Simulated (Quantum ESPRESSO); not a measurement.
## Band extrema and thermoelectric coefficients of BN

Wanted: the gap, valleys, effective masses and constant-relaxation-time transport of BN.

Calculated with Quantum ESPRESSO 7.5; DFT LDA, scalar-relativistic, plane waves, GBRV ultrasoft pseudopotentials.

### Step 1. Set-up

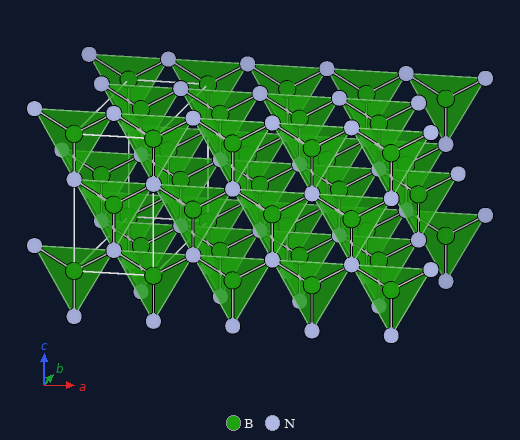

The starting structure, seen slightly off an axis (boron green, nitrogen light blue). 4×1×1 cells are drawn. This picture shows the conventional cell, with its axes. Some periodic images of atoms are drawn too.

### Step 2. A first look on a coarse mesh

A cheap first run: it tells metal from semiconductor and sets the mesh and the occupations of what follows.

Input file probe.in:

```
&control
   calculation = 'scf'
   prefix = 'x'
   outdir = './tmp'
   pseudo_dir = './pseudo'
   tprnfor = .true.
   tstress = .true.
   verbosity = 'high'
/
&system
   ibrav = 0
   nat = 2
   ntyp = 2
   ecutwfc = 45.0
   ecutrho = 270.0
   occupations = 'smearing'
   smearing = 'gaussian'
   degauss = 0.01
/
&electrons
   conv_thr = 1.0d-07
   mixing_beta = 0.7
   electron_maxstep = 100
/
ATOMIC_SPECIES
 B      10.8100  B.upf
 N      14.0070  N.upf
CELL_PARAMETERS angstrom
     0.000000000    3.495316000    2.166091000
     1.251632000    0.000000000    2.166091000
     1.251632000    3.495316000    0.000000000
ATOMIC_POSITIONS crystal
 B      0.000049000   0.000049000   0.999951000
 N      0.666651000   0.666651000   0.333349000
K_POINTS automatic
 8 8 8 0 0 0
```

Command:

```console
> OMP_NUM_THREADS=1 mpirun -n 4 pw.x -nk 4 -in probe.in > probe.out
```

Output:

```text
Program PWSCF v.7.5

     This program is part of the open-source Quantum ESPRESSO suite
     for quantum simulation of materials; please cite
         "P. Giannozzi et al., J. Phys.:Condens. Matter 21 395502 (2009);
         "P. Giannozzi et al., J. Phys.:Condens. Matter 29 465901 (2017);
         "P. Giannozzi et al., J. Chem. Phys. 152 154105 (2020);
     in publications or presentations arising from this work. More details at

     Message from routine setup:
     using ibrav=0 with symmetry is DISCOURAGED, use correct ibrav instead

     G-vector sticks info
     --------------------
     sticks:   dense  smooth     PW     G-vecs:    dense   smooth      PW
     Sum         711     463    171                 9671     5183    1137

     Using Slab Decomposition

     bravais-lattice index     =            0
     lattice parameter (alat)  =       7.7707  a.u.
     unit-cell volume          =     127.8988 (a.u.)^3
     number of atoms/cell      =            2
     number of atomic types    =            2
     number of electrons       =         8.00
     number of Kohn-Sham states=            8
     kinetic-energy cutoff     =      45.0000  Ry
     charge density cutoff     =     270.0000  Ry
     scf convergence threshold =      1.0E-07
     mixing beta               =       0.7000
     number of iterations used =            8  plain     mixing
     Exchange-correlation= SLA  PZ   NOGX NOGC
                           (   1   1   0   0   0   0   0)

     celldm(1)=   7.770701  celldm(2)=   0.000000  celldm(3)=   0.000000
     celldm(4)=   0.000000  celldm(5)=   0.000000  celldm(6)=   0.000000

     crystal axes: (cart. coord. in units of alat)
               a(1) = (   0.000000   0.850012   0.526763 )
               a(2) = (   0.304379   0.000000   0.526763 )
               a(3) = (   0.304379   0.850012   0.000000 )

     reciprocal axes: (cart. coord. in units 2 pi/alat)
               b(1) = ( -1.642686  0.588227  0.949193 )
               b(2) = (  1.642686 -0.588227  0.949193 )
               b(3) = (  1.642686  0.588227 -0.949193 )

     PseudoPot. # 1 for B  read from file:
     ./pseudo/B.upf
     Pseudo is Ultrasoft + core correction, Zval =  3.0
     Using radial grid of  781 points,  4 beta functions with:
                l(1) =   0
                l(2) =   0
                l(3) =   1
                l(4) =   1
     Q(r) pseudized with  8 coefficients,  rinner =    1.100   1.100   1.100

     PseudoPot. # 2 for N  read from file:
     ./pseudo/N.upf
     Pseudo is Ultrasoft + core correction, Zval =  5.0
     Using radial grid of  729 points,  4 beta functions with:
                l(1) =   0
                l(2) =   0
                l(3) =   1
                l(4) =   1
     Q(r) pseudized with  8 coefficients,  rinner =    0.900   0.900   0.900

     atomic species   valence    mass     pseudopotential
     B                 3.00    10.81000     B ( 1.00)
     N                 5.00    14.00700     N ( 1.00)

      4 Sym. Ops. (no inversion) found

                                    s                        frac. trans.

      isym =  1     identity

 cryst.   s( 1) = (     1          0          0      )
                  (     0          1          0      )
                  (     0          0          1      )

 cart.    s( 1) = (  1.0000000  0.0000000  0.0000000 )
                  (  0.0000000  1.0000000  0.0000000 )
                  (  0.0000000  0.0000000  1.0000000 )

      isym =  2     180 deg rotation - cart. axis [0,0,1]

 cryst.   s( 2) = (     0          1         -1      )
                  (     1          0         -1      )
                  (     0          0         -1      )

 cart.    s( 2) = ( -1.0000000 -0.0000000  0.0000000 )
                  ( -0.0000000 -1.0000000  0.0000000 )
                  ( -0.0000000 -0.0000000  1.0000000 )

      isym =  3     inv. 180 deg rotation - cart. axis [0,1,0]

 cryst.   s( 3) = (     0          1         -1      )
                  (     0          1          0      )
                  (    -1          1          0      )

 cart.    s( 3) = (  1.0000000 -0.0000000  0.0000000 )
                  (  0.0000000 -1.0000000  0.0000000 )
                  (  0.0000000 -0.0000000  1.0000000 )

      isym =  4     inv. 180 deg rotation - cart. axis [1,0,0]

 cryst.   s( 4) = (     1          0          0      )
                  (     1          0         -1      )
                  (     1         -1          0      )

 cart.    s( 4) = ( -1.0000000  0.0000000  0.0000000 )
                  ( -0.0000000  1.0000000  0.0000000 )
                  ( -0.0000000  0.0000000  1.0000000 )

   Cartesian axes

     site n.     atom                  positions (alat units)
         1        B      tau(   1) = (   0.3043795   0.8500121   0.0000516  )
         2        N      tau(   2) = (   0.3043795   0.8500121   0.7023343  )

   Crystallographic axes

     site n.     atom                  positions (cryst. coord.)
         1        B      tau(   1) = (  0.0000490  0.0000490  0.9999510  )
         2        N      tau(   2) = (  0.6666510  0.6666510  0.3333490  )

     number of k points=    95  Gaussian smearing, width (Ry)=  0.0100
                       cart. coord. in units 2pi/alat
        k(    1) = (   0.0000000   0.0000000   0.0000000), wk =   0.0039062
        k(    2) = (   0.2053358   0.0735284  -0.1186492), wk =   0.0312500
        k(    3) = (   0.4106716   0.1470567  -0.2372983), wk =   0.0312500
        k(    4) = (   0.6160074   0.2205851  -0.3559475), wk =   0.0312500
        k(    5) = (  -0.8213432  -0.2941135   0.4745966), wk =   0.0156250
        k(    6) = (   0.4106716   0.0000000   0.0000000), wk =   0.0078125
        k(    7) = (   0.6160074   0.0735284  -0.1186492), wk =   0.0312500
        k(    8) = (   0.8213432   0.1470567  -0.2372983), wk =   0.0312500
        k(    9) = (  -0.6160074  -0.3676418   0.5932458), wk =   0.0312500
        k(   10) = (  -0.4106716  -0.2941135   0.4745966), wk =   0.0312500
        k(   11) = (  -0.2053358  -0.2205851   0.3559475), wk =   0.0312500
        k(   12) = (   0.0000000  -0.1470567   0.2372983), wk =   0.0156250
        k(   13) = (   0.8213432   0.0000000   0.0000000), wk =   0.0078125
        k(   14) = (   1.0266790   0.0735284  -0.1186492), wk =   0.0312500
        k(   15) = (  -0.4106716  -0.4411702   0.7118949), wk =   0.0312500
        k(   16) = (  -0.2053358  -0.3676418   0.5932458), wk =   0.0312500
[...]
cryst. coord.
[...]
k = 0.4107 0.2941-0.0000 (   655 PWs)   bands (ev):

[...]
k =-0.4107 0.0000 0.4746 (   652 PWs)   bands (ev):

[...]
k = 0.0000 0.0000 0.4746 (   655 PWs)   bands (ev):

[...]
k = 0.0000-0.1471 0.7119 (   656 PWs)   bands (ev):

[...]
k =-1.6427 0.2941 0.0000 (   648 PWs)   bands (ev):

[...]
k =-0.4107 0.5882-0.4746 (   660 PWs)   bands (ev):

[...]
k =-0.2053 0.5147-0.3559 (   642 PWs)   bands (ev):

[...]
k =-1.6427 0.0000 0.4746 (   636 PWs)   bands (ev):

[...]
k =-0.0000 0.4412-0.2373 (   636 PWs)   bands (ev):

[...]
k =-0.0000 0.4412-0.0000 (   632 PWs)   bands (ev):

[...]
k =-1.4374-0.0735 0.8305 (   634 PWs)   bands (ev):

[...]
k =-1.2320-0.0000 0.7119 (   643 PWs)   bands (ev):

[...]
k =-1.2320-0.1471 0.9492 (   643 PWs)   bands (ev):

[...]
k =-1.0267-0.0735 0.8305 (   654 PWs)   bands (ev):

[...]
k =-0.8213 0.0000 0.7119 (   650 PWs)   bands (ev):

[...]
k =-0.8213-0.1471 0.9492 (   658 PWs)   bands (ev):

[...]
k =-0.6160-0.0735 0.8305 (   658 PWs)   bands (ev):

[...]
k =-0.4107 0.0000 0.7119 (   660 PWs)   bands (ev):

[...]
k =-0.0000 0.0000 0.7119 (   652 PWs)   bands (ev):

[...]
k =-0.4107-0.1471 0.9492 (   660 PWs)   bands (ev):

[...]
k =-0.2053-0.0735 0.8305 (   660 PWs)   bands (ev):

[...]
occupation numbers
[...]
k =-1.6427 0.4412 0.0000 (   666 PWs)   bands (ev):

[...]
occupation numbers
[...]
k =-1.6427 0.0000 0.7119 (   636 PWs)   bands (ev):

[...]
occupation numbers
[...]
k = 0.0000-0.5882 0.0000 (   630 PWs)   bands (ev):

[...]
occupation numbers
[...]
k = 0.4107-0.5882 0.0000 (   634 PWs)   bands (ev):

   -12.5369  -0.9407  -0.1769   0.9872  12.7936  15.5794  16.8222  18.1690

     occupation numbers
     1.0000   1.0000   1.0000   1.0000   0.0000   0.0000   0.0000   0.0000

          k = 0.8213-0.5882 0.0000 (   670 PWs)   bands (ev):

   -10.4726  -3.6379  -1.9518   2.3248   9.8072  17.0083  17.7746  18.3215

     occupation numbers
     1.0000   1.0000   1.0000   1.0000   0.0000   0.0000   0.0000   0.0000

          k = 1.2320-0.5882-0.0000 (   652 PWs)   bands (ev):

    -9.9445  -4.3407  -2.5527   4.0724   9.1254  15.9212  17.0701  17.8056

     occupation numbers
     1.0000   1.0000   1.0000   1.0000   0.0000   0.0000   0.0000   0.0000

          k = 0.0000 0.0000-0.9492 (   668 PWs)   bands (ev):

   -10.4373  -5.0069  -0.1874   3.5221   9.6995  13.3773  15.8458  17.4548

     occupation numbers
     1.0000   1.0000   1.0000   1.0000   0.0000   0.0000   0.0000   0.0000

     the Fermi energy is     6.7567 ev

!    total energy              =     -26.73335864 Ry
     estimated scf accuracy    <       0.00000005 Ry
     smearing contrib. (-TS)   =      -0.00000000 Ry
     internal energy E=F+TS    =     -26.73335864 Ry

     The total energy is F=E-TS. E is the sum of the following terms:
     one-electron contribution =     -10.10453160 Ry
     hartree contribution      =       8.98824851 Ry
     xc contribution           =      -8.39753687 Ry
     ewald contribution        =     -17.21953869 Ry

     convergence has been achieved in   6 iterations

     Forces acting on atoms (cartesian axes, Ry/au):

     atom    1 type  1   force =    -0.00000000   -0.00000000    0.00041996
     atom    2 type  2   force =     0.00000000    0.00000000   -0.00041996
     The non-local contrib.  to forces
     atom    1 type  1   force =     0.00000000    0.00000000    0.00077538
     atom    2 type  2   force =     0.00000000    0.00000000    0.00030186
     The ionic contribution  to forces
     atom    1 type  1   force =    -0.00000000   -0.00000000    0.00203756
     atom    2 type  2   force =     0.00000000    0.00000000   -0.00203756
     The local contribution  to forces
     atom    1 type  1   force =    -0.00000000    0.00000000   -0.00230453
     atom    2 type  2   force =     0.00000000    0.00000000    0.00131754
     The core correction contribution to forces
     atom    1 type  1   force =     0.00000055    0.00000008   -0.00008667
     atom    2 type  2   force =     0.00000000   -0.00000000    0.00000859
     The Hubbard contrib.    to forces
     atom    1 type  1   force =     0.00000000    0.00000000    0.00000000
     atom    2 type  2   force =     0.00000000    0.00000000    0.00000000
     The SCF correction term to forces
     atom    1 type  1   force =     0.00000000   -0.00000000    0.00000005
     atom    2 type  2   force =    -0.00000000   -0.00000000   -0.00000856

     Total force =     0.000594     Total SCF correction =     0.000009

     Computing stress (Cartesian axis) and pressure

          total   stress  (Ry/bohr**3)                   (kbar)     P=      -34.37
  -0.00031092  -0.00000000   0.00000000          -45.74       -0.00        0.00
  -0.00000000  -0.00008211   0.00000000           -0.00      -12.08        0.00
   0.00000000  -0.00000000  -0.00030781            0.00       -0.00      -45.28

     kinetic stress (kbar)  11029.89      0.00      0.00
                                0.00  12200.77     -0.00
                                0.00     -0.00  11031.15

     local   stress (kbar) -21921.03     -0.00     -0.00
                               -0.00  20087.97     -0.00
                               -0.00     -0.00 -21891.86

     nonloc. stress (kbar)   2436.24     -0.00     -0.00
                               -0.00   2378.62     -0.00
                               -0.00      0.00   2435.98

     hartree stress (kbar)   7973.67     -0.00      0.00
                               -0.00  -5595.81      0.00
                                0.00      0.00   7960.13

     exc-cor stress (kbar)  -1515.70      0.00      0.00
                                0.00  -1515.70      0.00
                                0.00      0.00  -1515.70

     corecor stress (kbar)  -1305.48      0.00     -0.00
                                0.00  -1265.38     -0.00
                               -0.00     -0.00  -1305.50

     ewald   stress (kbar)   3256.68      0.00      0.00
                                0.00 -26302.55      0.00
                                0.00      0.00   3240.51

     hubbard stress (kbar)      0.00      0.00      0.00
                                0.00      0.00      0.00
                                0.00      0.00      0.00

     DFT-D   stress (kbar)      0.00      0.00      0.00
[...]
XDM     stress (kbar)      0.00      0.00      0.00
[...]
dft-nl  stress (kbar)      0.00      0.00      0.00
                                0.00      0.00      0.00
                                0.00      0.00      0.00

     TS-vdW  stress (kbar)      0.00      0.00      0.00
                                0.00      0.00      0.00
                                0.00      0.00      0.00

     MDB     stress (kbar)      0.00      0.00      0.00
                                0.00      0.00      0.00
                                0.00      0.00      0.00

     3D-RISM stress (kbar)      0.00      0.00      0.00
                                0.00      0.00      0.00
                                0.00      0.00      0.00

     Writing all to output data dir ./tmp/x.save/ :
     XML data file, charge density, pseudopotentials, collected wavefunctions

   JOB DONE.
```

Elapsed: 3.5 s, on 4 MPI ranks of AMD EPYC 7R13 (Zen 3), shared host; peak memory 0.08 GiB.

A gap read on the k-mesh alone can miss the band edges.

This step gave:

```
free energy                  : -363.7259 eV
energy per atom              : -181.8629 eV
volume per atom              : 9.476 Å³
pressure                     : -3.437 GPa
gap on the ground-state mesh : 3.617 eV
```

The cell starts stretched (-3.4 GPa), and the mesh shows a gap of 3.62 eV.

[end of part 1 of 6]

[Launcher and loader lines and one remark on files are left out of these logs.]

[Logs are printed without paths, hosts, clocks, repeated set-up lines and the standing remarks that a program may print on its own settings, such as how far it seeks lower states.]

[Hosts, paths, dates, database ids (printed as entryN), source tags and the programs' standing remarks are cut or masked in the printed files.]
